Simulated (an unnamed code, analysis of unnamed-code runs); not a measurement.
# The vacancy V_F (F centre) in LiF (Fm-3m) at charge 0

One charge state (0) of a vacancy in LiF (Fm-3m), run in a cell of 64 host atoms with 1 F taken out.

Main program and level: unnamed code; plane-wave PAW DFT, PBE0; relaxation and single points of a defect supercell.

## Step 1: Set-up

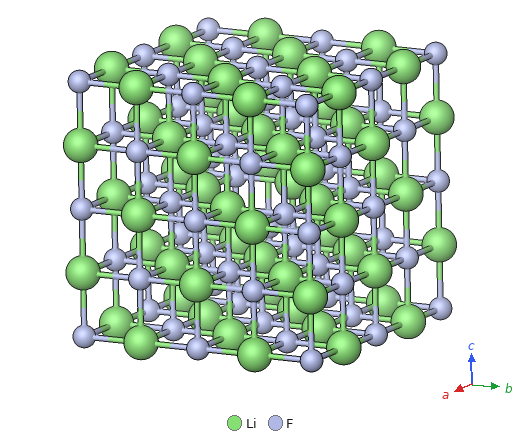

Start, viewed slightly off an axis; lithium green, fluorine light blue. Some periodic images of atoms are drawn too.

The cell holds 63 atoms: 32 Li and 31 F. Cell: a = 8.135 Å, b = 8.135 Å, c = 8.135 Å, α = 90.0°, β = 90.0°, γ = 90.0°. It derives from LiF (space group Fm-3m). Nearest the centre at fractional (0.250, 0.500, 0.500): Li12 at 2.03 Å, Li27 at 2.03 Å, Li28 at 2.03 Å, Li19 at 2.03 Å, Li25 at 2.03 Å, Li56 at 2.03 Å, F14 at 2.88 Å, F8 at 2.88 Å.

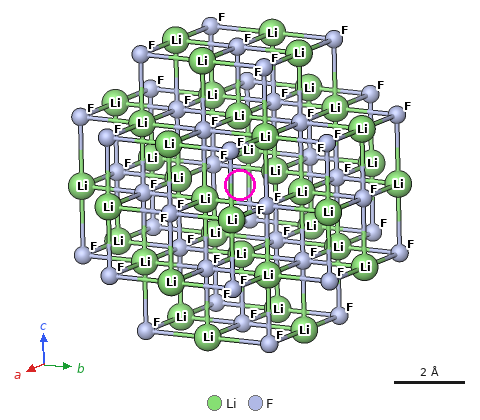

The atoms within 5 Å of the centre. A ring marks the centre wherever it is empty.

Coordinates:

```xyz
63
Lattice="8.1350 0.0000 0.0000 0.0000 8.1350 0.0000 0.0000 0.0000 8.1350" Properties=species:S:1:pos:R:3 pbc="T T T"
Li    0.0000    0.0000    0.0000
Li    0.0000    2.0337    2.0337
Li    2.0337    0.0000    2.0337
Li    2.0337    2.0337    0.0000
F     0.0000    0.0000    2.0337
F     0.0000    2.0337    0.0000
F     2.0337    0.0000    0.0000
F     2.0337    2.0337    2.0337
Li    0.0000    0.0000    4.0675
Li    0.0000    2.0337    6.1012
Li    2.0337    0.0000    6.1012
Li    2.0337    2.0337    4.0675
F     0.0000    0.0000    6.1012
F     0.0000    2.0337    4.0675
F     2.0337    0.0000    4.0675
F     2.0337    2.0337    6.1012
Li    0.0000    4.0675    0.0000
Li    0.0000    6.1012    2.0337
Li    2.0337    4.0675    2.0337
Li    2.0337    6.1012    0.0000
F     0.0000    4.0675    2.0337
F     0.0000    6.1012    0.0000
F     2.0337    4.0675    0.0000
F     2.0337    6.1012    2.0337
Li    0.0000    4.0675    4.0675
Li    0.0000    6.1012    6.1012
Li    2.0337    4.0675    6.1012
Li    2.0337    6.1012    4.0675
F     0.0000    4.0675    6.1012
F     0.0000    6.1012    4.0675
F     2.0337    6.1012    6.1012
Li    4.0675    0.0000    0.0000
Li    4.0675    2.0337    2.0337
Li    6.1012    0.0000    2.0337
Li    6.1012    2.0337    0.0000
F     4.0675    0.0000    2.0337
F     4.0675    2.0337    0.0000
F     6.1012    0.0000    0.0000
F     6.1012    2.0337    2.0337
Li    4.0675    0.0000    4.0675
Li    4.0675    2.0337    6.1012
Li    6.1012    0.0000    6.1012
Li    6.1012    2.0337    4.0675
F     4.0675    0.0000    6.1012
F     4.0675    2.0337    4.0675
F     6.1012    0.0000    4.0675
F     6.1012    2.0337    6.1012
Li    4.0675    4.0675    0.0000
Li    4.0675    6.1012    2.0337
Li    6.1012    4.0675    2.0337
Li    6.1012    6.1012    0.0000
F     4.0675    4.0675    2.0337
F     4.0675    6.1012    0.0000
F     6.1012    4.0675    0.0000
F     6.1012    6.1012    2.0337
Li    4.0675    4.0675    4.0675
Li    4.0675    6.1012    6.1012
Li    6.1012    4.0675    6.1012
Li    6.1012    6.1012    4.0675
F     4.0675    4.0675    6.1012
F     4.0675    6.1012    4.0675
F     6.1012    4.0675    4.0675
F     6.1012    6.1012    6.1012
```

Known beforehand: the electronic dielectric constant, 2.05, and the static one, 11.08, from a response run on this crystal (DFPT, PBE) at that run's own cell.

The cell's shortest repeat is 8.1 Å.

The total moment is held at 1 μB.

## Step 2: Relaxing the atoms, PBE0

Random displacements of about 0.05 Å break the site symmetry at the start, so that the relaxation can reach a distorted minimum if there is one. Forces are taken at the zone centre alone. The electron count is odd, so at least one spin is unpaired; this run locks the moment at 1 μB.

Contents of q0_M1.relax_smeared/input.yaml:

```yaml
crystal:
  lattice:
    - [4.06748282, 0.0, 0.0]
    - [0.0, 4.06748282, 0.0]
    - [0.0, 0.0, 4.06748282]
  atoms:
    - { symbol: Li, position: [0.0, 0.0, 0.0] }
    - { symbol: Li, position: [0.0, 0.5, 0.5] }
    - { symbol: Li, position: [0.5, 0.0, 0.5] }
    - { symbol: Li, position: [0.5, 0.5, 0.0] }
    - { symbol: F, position: [0.0, 0.0, 0.5] }
    - { symbol: F, position: [0.0, 0.5, 0.0] }
    - { symbol: F, position: [0.5, 0.0, 0.0] }
    - { symbol: F, position: [0.5, 0.5, 0.5] }
  supercell: [2, 2, 2]
  defects: [{ vacancy: 30 }]
basis:
  ecutwfc: 420
  xc_grid: 2
hamiltonian:
  xc: pbe0
kpoints:
  mp_grid: { grid: [1, 1, 1] }
magnetization:
  spin_polarized: true
  initial_magnetization: 1
  spin_locking: { lock_magnetization: hard }
scf:
  occupations: { method: fermi_dirac, width: 0.01 }
  max_iter: 100
output:
  forces: true
  charged_corrections: { epsilon: 2.05, static_epsilon: 11.08 }
relax:
  f_tol: 0.01
  max_steps: 80
  random_displacement: { amplitude: 0.05, seed: 7 }
checkpoint:
  write: "../q0_M1.relax_smeared.run"
  compress: false
  write_wavefunctions: true
  write_every: 100000
```

On the command line:

```
> dft run input.yaml --threads 4 --pin off --max-ram 11304MiB --backend cpu --events-out ev --progress --plain --runs-dir out
```

Numbers of over 12 decimals in the logs are rounded to 6 here.

Output:

```text
[... repeated set-up lines and file paths are left out, and long positions are rounded to six places ...]
Engine: dft, aarch64-unknown-linux-gnu
Pseudopotentials: kind: paw
Pseudopotential: Li, paw, valence charge 3, recommended cutoff 420 eV (normal), Li.paw
Pseudopotential: F, paw, valence charge 7, recommended cutoff 420 eV (normal), F.paw
Functional definition: PBE0
  parameter a = 0.25
  parameter kappa = 0.804
  parameter beta = 0.066725
  exchange = (1 - a)*pbe_x(kappa = kappa, mu = beta*pi^2/3) + a*exact_x
  correlation = pbe_c(beta = beta)
Crystal: 63 atoms, lattice volume = 538.353 Å³
Basis set: ecut = 420 eV, 10443 PW (Γ), exchange–correlation on 120×120×120 points (8 copies of the dense FFT grid, shifted against one another)
Bands: 220, of which v1, the nominal top of the filled ones, is band 157 counted from 1 (156 counted from 0)
Symmetry: 1 space group operations
k-points: 1
Non-local potential: Li, projectors of the file, l = 0: 3, l = 1: 2, l = 2: 1
Non-local potential: F, projectors of the file, l = 0: 2, l = 1: 2, l = 2: 1
PAW form: soft (Blöchl's): semilocal exchange-correlation on the pseudo side does not see the compensation charge
PAW frozen core: F, regenerated for the run's functional, and the local potential with it (the file was generated under x = pbe(κ = 0.804, μ = 0.219515), c = pbe(β = 0.066725))
PAW one-centre angular grid: Li, 110 points (default); XC on 64 Gauss nodes
PAW one-centre angular grid: F, 110 points (default); XC on 64 Gauss nodes
Initial density: superposition of atomic densities (chi_scale 0.1, normalization cell, long waves kept (reshape's long-wave potential 0.35 eV rms))
Starting moments: Σ|m| = 1 μB on 63 of 63 sites
Initial wavefunctions: pseudopotential atomic-orbital guess
Functional: x = pbe(κ = 0.804, μ = 0.219515), c = pbe(β = 0.066725), warm-up for x = 0.75 pbe(κ = 0.804, μ = 0.219515) + 0.25 exact, c = pbe(β = 0.066725)
iter 1 solved again at ethr=3.52e-3 eV; its pass at ethr=1.00e-1 eV (dr2=1.10e1 eV) is discarded
SCF iter   1: F=—  HF=-31704.354112 eV  |F-HF|=—  |Δ(HF+E_count)|=         —  Δρ=3.06e-2 (↑2.86e-2 ↓3.06e-2)  dr2=1.12e1  dr2_m=9.48e-2  M=1.000 μB ∫|m|=1.023 μB  β_m=0.30  ethr=3.52e-3  ⟨swp⟩=6.0  Hψ=2328  notcnv=0
preconditioner: auto → none  [insulator: Δε(μ)=3.742 eV  Ē_g=18.901 eV  σ=0.010 eV  W_gap=1.00  n_scr=146 (ndim 8)  ℏωp=25.3 eV  f_vac=0.000  D(μ)=0.00/eV (n_scr^D=0)]
SCF iter   2: F=—  HF=-31703.690070 eV  |F-HF|=—  |Δ(HF+E_count)|=   6.64e-1  Δρ=2.01e-2 (↑1.82e-2 ↓2.01e-2)  dr2=4.11e0  dr2_m=5.02e-2  M=1.000 μB ∫|m|=1.019 μB  β_m=0.49  ethr=3.52e-3  ⟨swp⟩=9.0  Hψ=1021  notcnv=0
SCF iter   3: F=—  HF=-31704.300740 eV  |F-HF|=—  |Δ(HF+E_count)|=   6.11e-1  Δρ=6.75e-3 (↑6.57e-3 ↓6.75e-3)  dr2=4.48e-1  dr2_m=5.94e-3  M=1.000 μB ∫|m|=1.015 μB  β_m=0.50  ethr=1.31e-3  ⟨swp⟩=5.0  Hψ=1063  notcnv=0
iter 4 solved again at ethr=4.38e-6 eV; its pass at ethr=1.43e-4 eV (dr2=1.37e-2 eV) is discarded
SCF iter   4: F=—  HF=-31704.435586 eV  |F-HF|=—  |Δ(HF+E_count)|=   1.35e-1  Δρ=9.59e-4 (↑9.49e-4 ↓9.59e-4)  dr2=1.39e-2  dr2_m=2.17e-4  M=1.000 μB ∫|m|=1.014 μB  β_m=0.61  ethr=4.38e-6  ⟨swp⟩=6.5  Hψ=2226  notcnv=0  defer=3
SCF iter   5: F=—  HF=-31704.443839 eV  |F-HF|=—  |Δ(HF+E_count)|=   8.25e-3  Δρ=3.62e-4 (↑3.62e-4 ↓3.42e-4)  dr2=1.31e-3  dr2_m=1.39e-5  M=1.000 μB ∫|m|=1.014 μB  β_m=0.62  ethr=4.38e-6  ⟨swp⟩=4.5  Hψ=1219  notcnv=0  defer=2
SCF iter   6: F=—  HF=-31704.444474 eV  |F-HF|=—  |Δ(HF+E_count)|=   6.35e-4  Δρ=1.96e-4 (↑1.96e-4 ↓1.88e-4)  dr2=4.38e-4  dr2_m=9.79e-7  M=1.000 μB ∫|m|=1.014 μB  β_m=0.55  ethr=4.17e-7  ⟨swp⟩=5.5  Hψ=1181  notcnv=0  defer=2
SCF iter   7: F=—  HF=-31704.445418 eV  |F-HF|=—  |Δ(HF+E_count)|=   9.44e-4  Δρ=4.00e-5 (↑4.00e-5 ↓3.67e-5)  dr2=1.51e-5  dr2_m=2.35e-7  M=1.000 μB ∫|m|=1.014 μB  β_m=0.62  ethr=1.40e-7  ⟨swp⟩=3.5  Hψ=891  notcnv=0  defer=2
SCF iter   8: F=—  HF=-31704.445428 eV  |F-HF|=—  |Δ(HF+E_count)|=   1.01e-5  Δρ=8.07e-6 (↑8.07e-6 ↓7.58e-6)  dr2=7.45e-7  dr2_m=2.05e-8  M=1.000 μB ∫|m|=1.014 μB  β_m=0.63  ethr=4.82e-9  ⟨swp⟩=3.5  Hψ=942  notcnv=0  defer=1
SCF iter   9: F=—  HF=-31704.445428 eV  |F-HF|=—  |Δ(HF+E_count)|=   4.56e-7  Δρ=4.37e-6 (↑4.35e-6 ↓4.37e-6)  dr2=2.22e-7  dr2_m=3.82e-9  M=1.000 μB ∫|m|=1.014 μB  β_m=0.54  ethr=2.38e-10  ⟨swp⟩=4.5  Hψ=1029  notcnv=0  defer=1
SCF iter  10: F=-31704.445428 eV  HF=-31704.445428 eV  |F-HF|=1.13e-8  |Δ(HF+E_count)|=   2.39e-8  Δρ=9.71e-7 (↑8.65e-7 ↓9.71e-7)  dr2=3.59e-9  dr2_m=1.40e-9  M=1.000 μB ∫|m|=1.014 μB  ethr=7.09e-11  ⟨swp⟩=3.5  Hψ=860  notcnv=0  defer=2
SCF 1 converged in 10 iterations: F = -31704.445428 eV  dr2 = 3.59e-9
  greatest PAW one-centre occupation: 1.000 electrons in one spin orbital (limit 2), on the Li atom at site 55 (counted from 0), in its partial waves of l = 0
Initial density: handed on by an earlier stage of this run
Starting moments: Σ|m| = 1 μB on 63 of 63 sites; this step starts from the density that it was given
Initial wavefunctions: those handed on with the density
Functional: x = 0.75 pbe(κ = 0.804, μ = 0.219515) + 0.25 exact, c = pbe(β = 0.066725)
Exchange kernel: α = 0.2500, full range, Wigner–Seitz truncation, v(0) = 2268.0589 eV·Å³, q-mesh 1×1×1, nearest image of the exchange supercell L = 8.13 Å, pair-density grid 40×40×40, without the augmentation charges, whose exchange is taken in its separable [...]
Frozen-core exchange: fock
iter 1 solved again at ethr=6.22e-5 eV; its pass at ethr=1.00e-1 eV (dr2=1.95e-1 eV) is discarded
SCF iter   1: F=—  HF=-31707.154557 eV  |F-HF|=—  |Δ(HF+E_count)|=         —  Δρ=3.75e-3 (↑3.73e-3 ↓3.75e-3)  dr2=2.86e-1  dr2_m=5.53e-5  M=1.000 μB ∫|m|=1.023 μB  β_m=0.30  ethr=6.22e-5  ⟨swp⟩=5.0  Hψ=2210  notcnv=0
SCF iter   2: F=—  HF=-31707.187031 eV  |F-HF|=—  |Δ(HF+E_count)|=   3.25e-2  Δρ=2.66e-3 (↑2.66e-3 ↓2.66e-3)  dr2=1.14e-1  dr2_m=4.73e-5  M=1.000 μB ∫|m|=1.019 μB  β_m=0.46  ethr=6.22e-5  ⟨swp⟩=5.0  Hψ=900  notcnv=0
SCF iter   3: F=—  HF=-31707.164754 eV  |F-HF|=—  |Δ(HF+E_count)|=   2.23e-2  Δρ=1.83e-3 (↑1.83e-3 ↓1.83e-3)  dr2=2.72e-2  dr2_m=1.19e-5  M=1.000 μB ∫|m|=1.018 μB  β_m=0.52  ethr=3.64e-5  ⟨swp⟩=5.0  Hψ=1203  notcnv=0
SCF iter   4: F=—  HF=-31707.153171 eV  |F-HF|=—  |Δ(HF+E_count)|=   1.16e-2  Δρ=3.98e-4 (↑3.98e-4 ↓3.94e-4)  dr2=1.92e-3  dr2_m=3.77e-6  M=1.000 μB ∫|m|=1.018 μB  β_m=0.56  ethr=8.30e-6  ⟨swp⟩=4.0  Hψ=1125  notcnv=0
SCF iter   5: F=—  HF=-31707.152814 eV  |F-HF|=—  |Δ(HF+E_count)|=   3.57e-4  Δρ=1.75e-4 (↑1.75e-4 ↓1.71e-4)  dr2=6.25e-4  dr2_m=4.11e-7  M=1.000 μB ∫|m|=1.018 μB  β_m=0.60  ethr=6.08e-7  ⟨swp⟩=5.0  Hψ=770  notcnv=0
[...]
SCF iter   2: F=—  HF=-31707.485484 eV  |F-HF|=—  |Δ(HF+E_count)|=   1.49e-2  Δρ=1.82e-4 (↑1.70e-4 ↓1.82e-4)  dr2=4.55e-4  dr2_m=5.83e-7  M=1.000 μB ∫|m|=1.017 μB  β_m=0.31  ethr=2.63e-7  ⟨swp⟩=5.0  Hψ=1156  notcnv=0  defer=4
SCF iter   3: F=—  HF=-31707.485640 eV  |F-HF|=—  |Δ(HF+E_count)|=   1.56e-4  Δρ=1.34e-4 (↑1.25e-4 ↓1.34e-4)  dr2=2.35e-4  dr2_m=3.06e-7  M=1.000 μB ∫|m|=1.017 μB  β_m=0.53  ethr=1.35e-7  ⟨swp⟩=4.0  Hψ=783  notcnv=0  defer=9
iter 4 solved again at ethr=2.50e-9 eV; its pass at ethr=7.50e-8 eV (dr2=7.83e-6 eV) is discarded
SCF iter   4: F=—  HF=-31707.485560 eV  |F-HF|=—  |Δ(HF+E_count)|=   8.01e-5  Δρ=2.29e-5 (↑2.16e-5 ↓2.29e-5)  dr2=7.92e-6  dr2_m=2.63e-8  M=1.000 μB ∫|m|=1.017 μB  β_m=0.59  ethr=2.50e-9  ⟨swp⟩=4.0  Hψ=1794  notcnv=0  defer=2
SCF iter   5: F=-31707.485558 eV  HF=-31707.485557 eV  |F-HF|=7.07e-8  |Δ(HF+E_count)|=   2.78e-6  Δρ=8.51e-6 (↑7.63e-6 ↓8.51e-6)  dr2=4.16e-7  dr2_m=4.93e-9  M=1.000 μB ∫|m|=1.017 μB  ethr=2.47e-9  ⟨swp⟩=4.0  Hψ=840  notcnv=0  defer=3
SCF 12 stopped early in 5 iterations: F = -31707.485558 eV  dr2 = 4.16e-7
  Residual-converged pass: ⟨swp⟩=3.0  Hψ=922  notcnv=0  max |occ|·‖R‖ = 5.4e-6 eV (tolerance 6.7e-6 eV)  dr2=3.99e-7  dr2_m=5.10e-9  dr2_onsite=8.70e-9  max |Δocc| = 0.0e0
hybrid outer 1: dexx = +1.667e-2 eV, tail = 2.71e-5 eV
SCF iter   1: F=—  HF=-31707.484977 eV  |F-HF|=—  |Δ(HF+E_count)|=         —  Δρ=8.63e-6 (↑8.63e-6 ↓8.51e-6)  dr2=2.11e-6  dr2_m=3.93e-10  M=1.000 μB ∫|m|=1.017 μB  β_m=0.30  ethr=4.32e-8  ⟨swp⟩=9.0  Hψ=1293  notcnv=0
SCF iter   2: F=—  HF=-31707.484977 eV  |F-HF|=—  |Δ(HF+E_count)|=   5.17e-8  Δρ=6.26e-6 (↑6.26e-6 ↓6.17e-6)  dr2=9.73e-7  dr2_m=2.64e-10  M=1.000 μB ∫|m|=1.017 μB  β_m=0.54  ethr=6.50e-10  ⟨swp⟩=4.0  Hψ=770  notcnv=0  defer=2
SCF iter   3: F=—  HF=-31707.484976 eV  |F-HF|=—  |Δ(HF+E_count)|=   3.19e-7  Δρ=1.68e-6 (↑1.68e-6 ↓1.68e-6)  dr2=1.26e-7  dr2_m=7.80e-11  M=1.000 μB ∫|m|=1.017 μB  β_m=0.54  ethr=3.11e-10  ⟨swp⟩=4.0  Hψ=950  notcnv=0  defer=4
SCF iter   4: F=-31707.484976 eV  HF=-31707.484976 eV  |F-HF|=1.30e-9  |Δ(HF+E_count)|=   6.75e-8  Δρ=5.95e-7 (↑5.90e-7 ↓5.95e-7)  dr2=3.62e-9  dr2_m=1.58e-11  M=1.000 μB ∫|m|=1.017 μB  ethr=3.82e-11  ⟨swp⟩=4.0  Hψ=875  notcnv=0  defer=4
SCF 13 converged in 4 iterations: F = -31707.484976 eV  dr2 = 3.62e-9
  Residual-converged pass: ⟨swp⟩=3.0  Hψ=845  notcnv=0  max |occ|·‖R‖ = 5.9e-7 eV (tolerance 7.1e-7 eV)  dr2=3.48e-9  dr2_m=1.61e-11  dr2_onsite=9.42e-11  max |Δocc| = 0.0e0
hybrid outer 2: dexx = +5.583e-7 eV, tail = 1.37e-8 eV, Δε = 1.43e-3 eV (about 3.39e-5 eV left of the loop's levels), ΔF = 2.44e-2 eV/Å (tail 2.42e-3)
SCF iter   1: F=—  HF=-31707.484976 eV  |F-HF|=—  |Δ(HF+E_count)|=         —  Δρ=8.12e-7 (↑8.05e-7 ↓8.12e-7)  dr2=6.58e-9  dr2_m=1.67e-11  M=1.000 μB ∫|m|=1.017 μB  β_m=0.30  ethr=2.19e-11  ⟨swp⟩=13.5  Hψ=1444  notcnv=0
SCF iter   2: F=-31707.484976 eV  HF=-31707.484976 eV  |F-HF|=9.68e-10  |Δ(HF+E_count)|=   1.42e-9  Δρ=5.45e-7 (↑5.43e-7 ↓5.45e-7)  dr2=2.32e-9  dr2_m=7.56e-12  M=1.000 μB ∫|m|=1.017 μB  ethr=3.75e-12 (applied; sched 2.09e-12)  ⟨swp⟩=3.0  Hψ=757  notcnv=0  defer=2
SCF 14 converged in 2 iterations: F = -31707.484976 eV  dr2 = 2.32e-9
  Residual-converged pass: ⟨swp⟩=2.0  Hψ=753  notcnv=0  max |occ|·‖R‖ = 2.1e-7 eV (tolerance 7.1e-7 eV)  dr2=2.27e-9  dr2_m=7.54e-12  dr2_onsite=1.12e-10  max |Δocc| = 0.0e0
hybrid outer 3: dexx = +2.642e-10 eV, tail = 4.88e-9 eV, Δε = 3.67e-5 eV (about 3.49e-5 eV left of the loop's levels), ΔF = 7.00e-4 eV/Å (tail 3.96e-4)
this state was not tested for a lower state beside it, because the functional holds exact exchange (a hybrid, or Hartree-Fock), whose exchange loop this test does not read (fock_operator); [...]
relax step   5: F+E_penalty+E_count = -31707.48497620 eV  Δ(F+E_penalty+E_count) = -5.621e-4 eV  max|allowed force component| = 2.329e-3 eV/Å  Δτ_max = 0.0037 Å  (11 SCF iters, accepted)
hybrid SCF converged: 3 outer / 11 inner (+0 warm-up), last move |dexx| = 2.64e-10 eV, tail = 4.88e-9 eV
Magnetization: 1.0000 μB (157.0000 up, 156.0000 down)
Absolute magnetization: 1.0179 μB (∫|ρ↑−ρ↓|, with the PAW one-centre terms)
Spin contamination: 0.0003 ħ² per cell (⟨S²⟩ above its minimum at these occupations)
Per-site moments (μB) at R_I (Å): [(5.2499802377451685e-5, 0.836882), (0.00012734, 0.838051), (0.000281461, 0.832332), [... 60 left out ...]
Free energy (F): -31707.484976 eV
Harris-Foulkes:  -31707.484976 eV  (|F-HF|=9.68e-10)
Internal energy: -31707.484976 eV  (E = F + TS)
E sigma→0 (E₀):  -31707.484976 eV
Fermi energy:    7.097141 (↑ 8.078597, ↓ 3.585284) eV
--- Per-component energies (eV) ---
  E_band       = -4742.414094
  E_kinetic    = 7217.380051
  E_local      = -20909.458023  (includes V_loc(G=0)·N_el)
  E_nonlocal   = 1176.209079
  E_hartree    = 7429.862105
  E_xc         = -2204.605268
  E_vxc        = -2827.736058  (∫ρ·V_xc dr)
  E_exx        = -1330.945415  (= α·E_x^exact, valence–valence)
  E_paw        = -6228.496880  (= ΣΔE_a)
  E_vpaw       = -1596.712085  (= ΣTr[D̂ρ^β])
  E_aug_tail   = 0.068939  (compensation charges beyond the density's cutoff)
  E_ewald      = -16856.612302
  E_core_change = -0.887261  (= ΣΔE_core)
  E_smearing   = -0.000000  (= −TS)
  E_closure    = -0.000002  (closes the sum)
  Σ components = -31707.484976   (vs F -31707.484976, Δ=0.00e0)
--- Forces (eV/Å), atoms counted from 1 ---
  atom   1  Li     0.00019833     0.00020516     0.00017420
  atom   2  Li     0.00069300     0.00088048     0.00124236
  [... 5 atoms left out ...]
  atom   8  F     -0.00010454    -0.00115538    -0.00145271
  [... 3 atoms left out ...]
  atom  12  Li     0.00006291     0.00215810     0.00034706
  [... 1 atom left out ...]
  atom  14  F     -0.00137903    -0.00134511    -0.00031344
  [... 4 atoms left out ...]
  atom  19  Li    -0.00009436     0.00007478     0.00233667
  [... 4 atoms left out ...]
  atom  24  F     -0.00041458     0.00134353    -0.00106056
  atom  25  Li     0.00194092     0.00028303     0.00009681
  [... 1 atom left out ...]
  atom  27  Li    -0.00013211     0.00018903    -0.00218706
  atom  28  Li    -0.00022110    -0.00183421    -0.00005366
  [... 2 atoms left out ...]
  atom  31  F      0.00013092     0.00138362     0.00113141
  [... 24 atoms left out ...]
  atom  56  Li    -0.00204378     0.00005493     0.00015564
  [... 7 atoms left out ...]
  max |Σ_I F_I| component: 2.18e-3 eV/Å
--- Band table (eV) ---
  k-point 0 ↑: bands = ["-44.5325", "-44.5038", "-44.5038", "-44.4974", [... 192 left out ...] "17.0013", "17.2552", "17.2553", "17.2554"]
  k-point 0 ↓: bands = ["-44.5298", "-44.5018", "-44.5018", "-44.4956", [... 192 left out ...] "17.0226", "17.2561", "17.2562", "17.2563"]
  guard bands above this table: 20 of the run's 220 bands. The solve was not asked for them (output.publish_guard_bands: true or output.eigenvalues: true publishes all)
--- Relaxed structure (5 steps of the walk, 5 accepted, 0 SCFs on fresh bases) ---
  F+E_penalty+E_count = -31707.48497620 eV   max|allowed force component| = 2.329e-3 eV/Å
  atoms:
    - { symbol: Li, position: [-8.785726492648588e-5, -0.000764, -0.000161] }
    - { symbol: Li, position: [0.000794, 0.249509, 0.250094] }
    [... 5 atoms left out ...]
    - { symbol: F, position: [0.250522, 0.247680, 0.248288] }
    [... 3 atoms left out ...]
    - { symbol: Li, position: [0.250519, 0.241462, 0.499824] }
    [... 1 atom left out ...]
    - { symbol: F, position: [-0.001041, 0.247686, 0.499858] }
    [... 4 atoms left out ...]
    - { symbol: Li, position: [0.250532, 0.499242, 0.242051] }
    [... 4 atoms left out ...]
    - { symbol: F, position: [0.250531, 0.750805, 0.248280] }
    - { symbol: Li, position: [-0.007246, 0.499223, 0.499852] }
    [... 1 atom left out ...]
    - { symbol: Li, position: [0.250520, 0.499220, 0.757636] }
    - { symbol: Li, position: [0.250532, 0.757007, 0.499863] }
    [... 2 atoms left out ...]
    - { symbol: F, position: [0.250517, 0.750808, 0.751415] }
    [... 24 atoms left out ...]
    - { symbol: Li, position: [0.508298, 0.499236, 0.499834] }
    [... 7 atoms left out ...]
```

It took 5 min on 4 threads of Arm Neoverse V2, shared host; peak memory 1.5 GiB; 19 min of CPU time.

[end of part 1 of 2]

[Logs are printed without paths, hosts, clocks, repeated set-up lines and the standing remarks that a program may print on its own settings, such as how far it seeks lower states.]

[Hosts, paths, dates, database ids (printed as entryN), source tags and the programs' standing remarks are cut or masked in the printed files.]

[A defect's name tells the site on which it was built; relaxed atoms can leave that site.]

[For some hosts the program warned that the k-mesh of the response run may be too coarse for force constants and the static dielectric constant; such warnings are not shown here.]
